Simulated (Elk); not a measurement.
# Bands of CmBi in the lowest magnetic state tried

How do the spin channels of CmBi fill?

Calculated with Elk 11.2.3 (patched build); PBE with U = 4.50 eV, J = 0.50 eV on Cm f; all-electron APW+lo, Dirac cores, scalar-relativistic bands.

### Step 1. Set-up

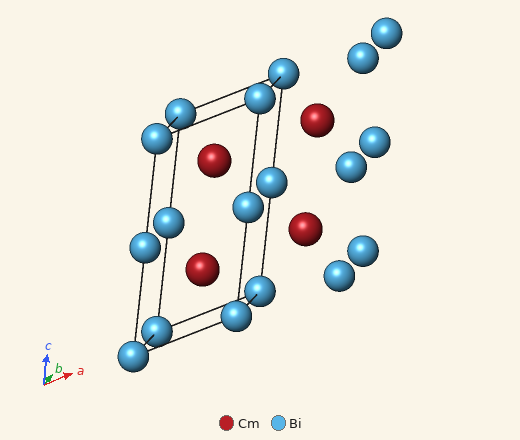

The starting structure, seen slightly off an axis (curium red, bismuth blue). 2×1×1 cells are drawn. Some periodic images of atoms are drawn too.

### Step 2. The magnetic state

Bands and densities of states are read from a converged potential, so the magnetic state comes first.

This is the lowest of the starts that converged (antiferro q=(0,0,1/2) +-). Its cell is doubled, so bands are folded, the special points are those of the doubled cell and densities of states count per doubled cell.

Moments are seeded by fields in the spheres (the last three columns under atoms), set against the wanted direction and reduced each loop.

File elk.in:

```
tasks
  0

xctype
  20

rgkmax
  7.0

nempty
  12

swidth
  0.001

reducebf
  0.7

epsengy
  1e-05

maxscl
  150

lmaxi
  3

spinpol
  .true.

sppath
  './'

avec
  0.00000000000 5.97909345832 5.97909345832
  5.97909345832 0.00000000000 5.97909345832
  11.95818691663 11.95818691663 0.00000000000

atoms
  2
  'Cm.in'
  2
  0.5000000000 0.5000000000 0.2500000000   0.000000 0.000000 -0.750000
  0.5000000000 0.5000000000 0.7500000000   0.000000 0.000000 0.750000
  'Bi.in'
  2
  0.0000000000 0.0000000000 0.0000000000   0.000000 0.000000 0.000000
  0.0000000000 0.0000000000 0.5000000000   0.000000 0.000000 0.000000

ngridk
  6 6 3

dft+u
  1 1
  1 3 0.165372 0.018375
```

On the command line:

```
> OMP_NUM_THREADS=4 elk
```

Numbers of over 12 decimals in the logs are rounded to 6 here.

What it wrote:

```text
Warning(gndstate): core states of species 2 leak from the muffin-tin :   0.6990698043E-03
Warning(gndstate): forces or DFT+U at lmaxo under 8 : 6
  [figures from our tests cut]: type lmaxo 8 and lmaxapw 10

--- INFO.OUT ---
┌─────────────────────────┐
│ Elk code version 11.2.3 │
└─────────────────────────┘

All units are atomic (Hartree, Bohr, etc.)

┌─────────────────────────────────────────────────┐
│ Ground-state run starting from atomic densities │
└─────────────────────────────────────────────────┘

Lattice vectors :
   0.000000000       5.979093458       5.979093458
   5.979093458       0.000000000       5.979093458
   11.95818692       11.95818692       0.000000000

Species : 1 (Cm)
 parameters loaded from : Cm.in
 name : curium
 nuclear charge    :   -96.00000000
 electronic charge :    96.00000000
 atomic mass :    450253.4561
 muffin-tin radius :    3.000000000
 number of radial points in muffin-tin :   1593
 inner part over the whole radius :   0.9921970442E-02
 number on inner part of muffin-tin    :   1148
 approximate nuclear radius :   0.1109296213E-03
 number of mesh points to nuclear radius :    609
 atomic positions (lattice), magnetic fields (Cartesian) :
  1 :   0.00000000  0.00000000  0.00000000    0.00000000  0.00000000 -0.75000000
  2 :   0.00000000  0.00000000  0.50000000    0.00000000  0.00000000  0.75000000

Species : 2 (Bi)
 parameters loaded from : Bi.in
 name : bismuth
 nuclear charge    :   -83.00000000
 electronic charge :    83.00000000
 atomic mass :    380947.9285
 muffin-tin radius :    2.800000000
 number of radial points in muffin-tin :   1393
 inner part over the whole radius :   0.9976520004E-02
 number on inner part of muffin-tin    :   1001
 approximate nuclear radius :   0.1052171418E-03
 number of mesh points to nuclear radius :    526
 atomic positions (lattice), magnetic fields (Cartesian) :
  1 :   0.50000000  0.50000000 -0.25000000    0.00000000  0.00000000  0.00000000
  2 :   0.50000000  0.50000000  0.25000000    0.00000000  0.00000000  0.00000000

Total number of atoms per unit cell :    4
Total muffin-tin volume :    410.0993162
 ratio of muffin-tin to unit cell volume :   0.4796484311

Spin treatment :
 spin-polarised
 global magnetic field (Cartesian) :    0.000000000       0.000000000       0.000000000
 collinear magnetisation in z-direction

Number of Bravais lattice symmetries :   12
Number of crystal symmetries         :   24
Crystal has inversion symmetry
Real symmetric eigensolver will be used

k-point grid :      6     6     3
k-point offset :    0.000000000       0.000000000       0.000000000
k-point set is reduced with full crystal symmetry group
Total number of k-points :       16

Muffin-tin radius times maximum |G+k| :    7.000000000
 using average radius
Maximum |G+k| for APW functions       :    2.413793103
Maximum (1/2)|G+k|²                   :    2.913198573
Maximum |G| for potential and density :    12.00000000
Constant for pseudocharge density :    9
 order of it for each species :   16  16
 order of it for pair densities of each species (exact exchange by exxq0 0: 16) :   10   9
Radial integration step length :    1

G-vector grid sizes :     35    35    70
Number of G-vectors :    24863

Maximum angular momentum used for
 APW functions            :    8
 outer part of muffin-tin :    6
 inner part of muffin-tin :    3

Number of empty states         :     48
Total number of valence states :    164
Total number of core states    :    292

Third-order local-orbitals added for an l without core states : T
Total number of local-orbitals :     84

Exchange-correlation functional :     20     0     0
 Perdew-Burke-Ernzerhof, Phys. Rev. Lett. 77, 3865 (1996)
 gradient requirement :    1
 generalised gradient approximation (GGA)

DFT+U calculation
 fully localised limit (FLL)
 see Phys. Rev. B 52, R5467 (1995)
 species : 1 (Cm), l = 3, U =   0.16537200, J =   0.01837500

Smearing type :    3
 Fermi-Dirac
Smearing width :   0.1000000000E-02
Effective electronic temperature (K) :    315.7750248

Mixing type :    3
 Broyden mixing, J. Phys. A: Math. Gen. 17, L317 (1984)

Kohn-Sham potential initialised from atomic data

┌──────────────────────────────┐
│ Self-consistent loop started │
└──────────────────────────────┘

┌─────────────────┐
│ Loop number : 1 │
└─────────────────┘

Energies :
 Fermi                       :     0.114449
 sum of occupied eigenvalues :     -66531.808617643
 electron kinetic            :      129483.22082898
 core electron kinetic       :      128799.69826273
 Coulomb                     :     -233545.22810270
 Coulomb potential           :     -193588.81758263
 nuclear-nuclear             :     -7627.0079730892
 electron-nuclear            :     -258383.63448753
 Hartree                     :      32465.414357914
 Madelung                    :     -136750.81931138
 xc potential                :     -2425.3579951504
 xc effective B-field        :    -0.967043
 external B-field            :      0.000000
 exchange                    :     -1812.8939040629
 correlation                 :     -22.384177229585
 DFT+U                       :     0.982183
 electron entropic           :    -0.23480851268599E-04
 total energy                :     -105896.30319512
 (external B-field energy excluded from total)

Density of states at Fermi energy :    4.346502135
 (states/Hartree/unit cell)

Estimated indirect band gap :   0.8230819233E-02
 from k-point 5 to k-point 10
Estimated direct band gap   :   0.1734516064E-01
 at k-point 10

Charges :
 core                        :    292.0000000
 valence                     :    66.00000000
 interstitial                :    6.657855164
 muffin-tins (core leakage)
  species : 1 (Cm)
   atom 1                    :    94.04413837     (  0.3677844369E-04)
   atom 2                    :    94.04413837     (  0.3677844369E-04)
  species : 2 (Bi)
   atom 1                    :    81.62693404     (  0.7192095102E-03)
   atom 2                    :    81.62693404     (  0.7192095102E-03)
 total in muffin-tins        :    351.3421448
 total calculated charge     :    357.9977502
 total charge                :    358.0000000
 error                       :   0.2249779946E-02

Moments :
 interstitial                :  -0.6010383627E-16
 muffin-tins
  species : 1 (Cm)
   atom 1                    :    6.788374907
   atom 2                    :   -6.788374907
  species : 2 (Bi)
   atom 1                    :  -0.1521501023E-22
   atom 2                    :  -0.1521501023E-22
 total in muffin-tins        :  -0.3043002045E-22
 total moment                :  -0.6010386670E-16

[... earlier loops left out ...]

┌──────────────────┐
│ Loop number : 28 │
└──────────────────┘

Energies :
 Fermi                       :     0.246507
 sum of occupied eigenvalues :     -66495.051544892
 electron kinetic            :      129489.60801044
 core electron kinetic       :      128801.75638415
 Coulomb                     :     -233551.14922427
 Coulomb potential           :     -193581.82132264
 nuclear-nuclear             :     -7627.0079730892
 electron-nuclear            :     -258402.36535806
 Hartree                     :      32478.224106875
 Madelung                    :     -136760.23856295
 xc potential                :     -2401.7950871743
 xc effective B-field        :     -1.043143
 external B-field            :      0.000000
 exchange                    :     -1813.2149033036
 correlation                 :     -22.384038883821
 DFT+U                       :     0.999721
 electron entropic           :    -0.20703942986520E-03
 total energy                :     -105896.14064200
 (external B-field energy excluded from total)

Density of states at Fermi energy :    71.75677337
 (states/Hartree/unit cell)

Estimated indirect band gap :   0.1933327707E-01
 from k-point 5 to k-point 14
Estimated direct band gap   :   0.2664279206E-01
 at k-point 5

Charges :
 core                        :    292.0000000
 valence                     :    66.00000000
 interstitial                :    6.615800493
 muffin-tins (core leakage)
  species : 1 (Cm)
   atom 1                    :    94.11228339     (  0.3495454544E-04)
   atom 2                    :    94.11228339     (  0.3495454544E-04)
  species : 2 (Bi)
   atom 1                    :    81.57981637     (  0.6990698043E-03)
   atom 2                    :    81.57981637     (  0.6990698043E-03)
 total in muffin-tins        :    351.3841995
 total calculated charge     :    357.9978164
 total charge                :    358.0000000
 error                       :   0.2183565425E-02

Moments :
 interstitial                :  -0.4601056749E-15
 muffin-tins
  species : 1 (Cm)
   atom 1                    :    7.077381750
   atom 2                    :   -7.077381750
  species : 2 (Bi)
   atom 1                    :  -0.5100794027E-22
   atom 2                    :  -0.5100794027E-22
 total in muffin-tins        :  -0.1020158805E-21
 total moment                :  -0.4601057769E-15

┌──────────────────────────────┐
│ Self-consistent loop stopped │
└──────────────────────────────┘

Warning : core states of species 2 leak from the muffin-tin :   0.6990698043E-03

Warning : forces or DFT+U at lmaxo under 8 : 6

Wrote STATE.OUT
```

Elapsed: 12 min, on 4 threads of Intel Xeon Platinum 8223CL at 3.00GHz (Skylake/Cascade Lake), shared host; peak memory 0.62 GiB; 42 min of CPU time.

Spin moment in the muffin-tin sphere by atom:

| atom | spin moment in the muffin-tin sphere (μB) |
| --- | --- |
| Cm1 | 7.08 |
| Cm2 | -7.08 |
| Bi3 | 0.00 |
| Bi4 | 0.00 |

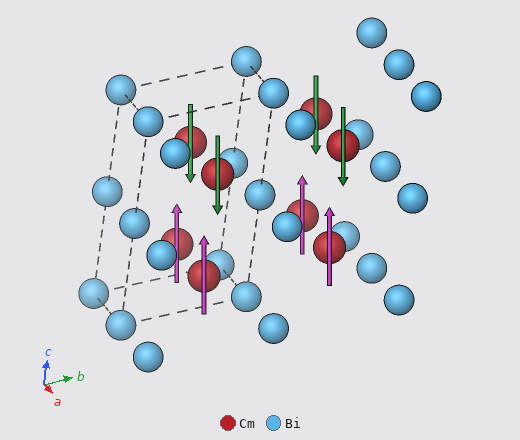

Spin moment in the muffin-tin sphere as arrows, the longest 7.08 μB. Up and down stand for the sign. Arrows give size and sign along the axis of quantisation, drawn up and down the page. The two directions have two colours. 2×2×1 cells are drawn. Some periodic images of atoms are drawn too.

This step gave:

| Item | Value |
| --- | --- |
| density of states at the Fermi level | 2.637 states/eV/cell |
| moment between the spheres | 0 μB |
| magnetization | 0 μB |
| final state | antiferromagnetic |

### Step 3. Bands and density of states

The potential is kept. Point names follow a standard table for this cell's lattice and can differ from other conventions. The density of states is interpolated from the levels on the mesh (so its value at the Fermi level can differ from the smeared one of the ground-state run), and the bands are solved anew along a path of special points.

Changes to elk.in since step 2:

```diff
@@ -1,3 +1,7 @@
 tasks
-  0
+  10
+  20
+  15
+  33
+  73
 
@@ -42,4 +46,4 @@
   2
-  0.5000000000 0.5000000000 0.2500000000   0.000000 0.000000 -0.750000
-  0.5000000000 0.5000000000 0.7500000000   0.000000 0.000000 0.750000
+  0.5000000000 0.5000000000 0.2500000000   0.000000 0.000000 -0.000750
+  0.5000000000 0.5000000000 0.7500000000   0.000000 0.000000 0.000750
   'Bi.in'
@@ -55 +59,22 @@
   1 3 0.165372 0.018375
+
+wplot
+  300 60 1
+  -0.35000 0.25000
+
+plot1d
+  7 84
+  0.00000000 0.00000000 0.00000000
+  0.00000000 0.00000000 -0.50000000
+  0.31250000 0.62500000 0.12500000
+  0.31250000 0.68750000 0.50000000
+  0.50000000 0.50000000 0.50000000
+  0.00000000 0.00000000 0.00000000
+  0.34375000 0.68750000 0.68750000
+
+plot3d
+  0 0 0
+  1 0 0
+  0 1 0
+  0 0 1
+  23 23 45
```

On the command line:

```
> OMP_NUM_THREADS=4 elk
```

What it wrote:

```text
┌─────────────────────────────────┐
│ Elk code version 11.2.3 started │
└─────────────────────────────────┘

Info(readinput): the functional depends on the density's gradient
 muffin-tin radial points multiplied by    2.00000
 (not where nrmtscf is given)

┌───────────────────┐
│ Current task : 10 │
└───────────────────┘

Info(findsymcrys): atomic basis shift (lattice) :
  0.5000000000      0.5000000000      0.7500000000
See GEOMETRY.OUT for new atomic positions

Info(writedos):
 Total density of states written to TDOS.OUT

 Partial density of states written to PDOS_Sss_Aaaaa.OUT
 for all species and atoms

 Spin-quantisation axis :    0.000000000       0.000000000       1.000000000

 Eigenvalues of a random matrix symmetrised with the site
 symmetries in the Yₗₘ basis written to ELMIREP.OUT for all
 species and atoms. Degenerate eigenvalues correspond to
 irreducible representations of each site symmetry group

 Interstitial density of states written to IDOS.OUT

 Fermi energy is at zero in plots

 DOS units are states/Hartree/unit cell

┌───────────────────┐
│ Current task : 20 │
└───────────────────┘

Info(bandstr):
 Band structure plot written to BAND.OUT

 Fermi energy is at zero in plot

 Vertex location lines written to BANDLINES.OUT

┌───────────────────┐
│ Current task : 15 │
└───────────────────┘

Info(writelsj):
 muffin-tin L, S and J expectation values written to LSJ.OUT

┌───────────────────┐
│ Current task : 33 │
└───────────────────┘

Info(rhoplot): 3D density plot written to RHO3D.OUT

┌───────────────────┐
│ Current task : 73 │
└───────────────────┘

Info(vecplot):
 3D magnetisation density written to MAG3D.OUT

┌──────────────────┐
│ Elk code stopped │
└──────────────────┘
```

The job ended after 2.4 min (4 threads; peak memory 0.89 GiB; 8.3 min of CPU time).

The electronic bands at the labelled points (eV, zero at the Fermi level; # counts the bands kept):

| point | up #11 | up #12 | up #13 | up #14 | down #11 | down #12 | down #13 | down #14 |
| --- | --- | --- | --- | --- | --- | --- | --- | --- |
| Γ | 0.69 | 0.74 | 0.74 | 1.28 | 0.69 | 0.74 | 0.74 | 1.28 |
| T | -1.19 | -0.58 | -0.58 | 1.10 | -1.19 | -0.58 | -0.58 | 1.10 |
| H2 | -1.87 | -1.37 | -1.35 | 1.53 | -1.87 | -1.37 | -1.35 | 1.53 |
| H0 | -1.87 | -1.37 | -1.35 | 1.53 | -1.87 | -1.37 | -1.35 | 1.53 |
| L | -1.69 | -1.31 | -0.91 | 0.77 | -1.69 | -1.31 | -0.91 | 0.77 |
| Γ | 0.69 | 0.74 | 0.74 | 1.28 | 0.69 | 0.74 | 0.74 | 1.28 |
| S0 | -1.81 | -1.52 | -1.29 | 1.42 | -1.81 | -1.52 | -1.29 | 1.42 |

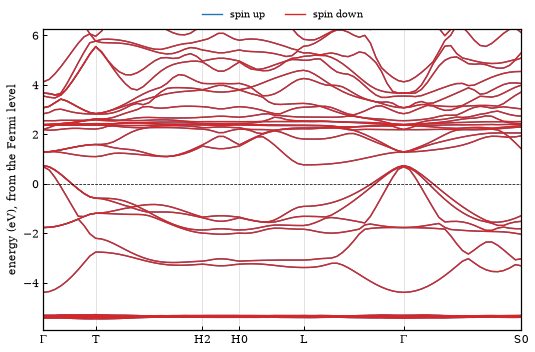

Electronic bands along the path; the two colours are the two spins.

The density of states has structure finer than the step of the table below, so its rows give means over 1 eV, whole bins alone (the curve runs from -9.52 to 6.75 eV). Peaks (eV: height): up = down -5.4: 42.8, -1.5: 5.92, 2.3: 16.9; Cm1 f up -5.4: 41.7; Cm1 f down 2.3: 14.4; Bi3 p up -3.4: 0.295, -2.7: 0.279, -1.5: 1.06, 5.2: 0.297; Bi3 p down -3.4: 0.295, -2.7: 0.280, -1.5: 1.06, 5.2: 0.297.

The density of states by energy, zero at the Fermi level; means over each step; values in states/eV/cell:

| energy (eV) | up = down | Cm1 f up | Cm1 f down | Bi3 p up | Bi3 p down |
| --- | --- | --- | --- | --- | --- |
| -7 | 0 | 0 | 0 | 0 | 0 |
| -6 | 0.0205 | 0.0195 | 0 | 1.5e-4 | 1.5e-4 |
| -5 | 6.98 | 6.81 | 2.6e-4 | 0.0133 | 0.0133 |
| -4 | 0.499 | 0.00758 | 0.00139 | 0.0704 | 0.0704 |
| -3 | 1.19 | 0.0157 | 0.00497 | 0.181 | 0.181 |
| -2 | 1.81 | 0.0108 | 0.0118 | 0.313 | 0.313 |
| -1 | 2.21 | 0.0244 | 0.0421 | 0.403 | 0.403 |
| 0 | 0.383 | 0.00626 | 0.0230 | 0.0641 | 0.0641 |
| 1 | 0.924 | 0.00475 | 0.106 | 0.0305 | 0.0305 |
| 2 | 5.65 | 0.00942 | 4.14 | 0.0328 | 0.0328 |
| 3 | 4.89 | 0.0119 | 2.19 | 0.0451 | 0.0451 |
| 4 | 2.01 | 0.00975 | 0.134 | 0.0676 | 0.0676 |
| 5 | 2.80 | 0.0181 | 0.107 | 0.123 | 0.123 |
| 6 | 0.951 | 0.00778 | 0.0282 | 0.0318 | 0.0318 |

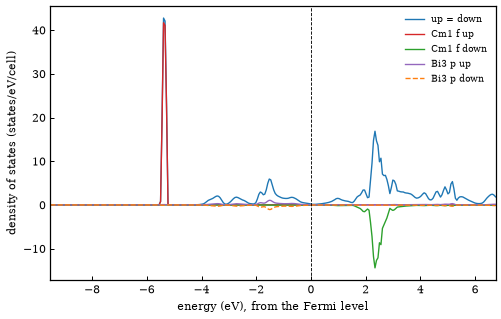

Density of states, plotted against energy. Down spins are drawn negative.

### Step 4. Outcome

```json
{"state": "antiferromagnetic", "largest moment": "7.08 μB"}
```

Right at the Fermi level (the table gives means over its steps) the density of states is 0.18 states/eV a cell for spin up and 0.18 for spin down. Within the window shown, the centres of the Cm1 f states of the two spins lie 7.7 eV apart, a rough measure of the splitting of the spins, to which the U adds. The state is the lowest of the starts that converged. These are Kohn–Sham levels without spin–orbit coupling. Open f shells have many stationary orbital fillings, so the state need not be the lowest, and spin-only moments miss the orbital part. Spin–orbit coupling, which these energies lack, is strong in these shells and can change the state in kind.

[Logs and program files are shortened in this print: banners, set-up blocks, solver, clock and traceback lines can be left out without a mark of their own.]

[Logs are printed without paths, hosts, clocks, repeated set-up lines and the standing remarks that a program may print on its own settings, such as how far it seeks lower states.]

[Hosts, paths, dates, database ids (printed as entryN), source tags and the programs' standing remarks are cut or masked in the printed files.]

[Where a cell is said to come from a database of computed structures, the database is the Materials Project.]
